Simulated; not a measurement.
# Infrared lines of Si

Si (space group P6₃/mmc, No. 194); a = 3.805 Å and c = 12.501 Å. Zone-centre modes computed with LDA from force constants that density-functional perturbation theory gave on 3 × 3 × 1 wavevectors. Each line is drawn with a width of 8 cm⁻¹, chosen for the plot; the lines are those of transverse modes, and the longitudinal ones of polar modes lie higher.

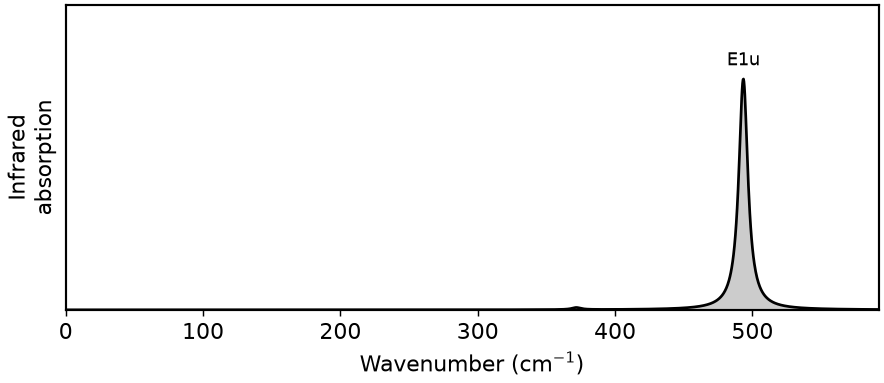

## Read from the plot

1. At which wavenumber is the strongest infrared line?
2. How many lines does the infrared spectrum show, counting those above 3 % of the strongest?

## Answers

1. 493.4 cm⁻¹.
2. One, although there are 21 optical modes at the zone centre.

```
frequency (cm⁻¹)  modes  infrared (strongest = 100)
            85.7      2                           0
            93.4      2                           0
           100.1      2                           0
           230.4      1                           0
           234.9      1                           0
           371.8      1                         0.9
           414.5      1                           0
           476.9      1                           0
           487.1      1                           0
           493.4      2                         100
           497.3      2                           0
           497.4      2                           0
           510.6      2                           0
           510.6      1                           0
```

This is not the usual form of Si, which has the space group Fd3̄m.

The run (DFPT phonons, LDA, Si, 8 atoms, k-mesh 9×9×4, cutoff 435.4 eV, q-mesh 3×3×1) took 3.4 min on 4 threads of Arm Neoverse V2, shared host.
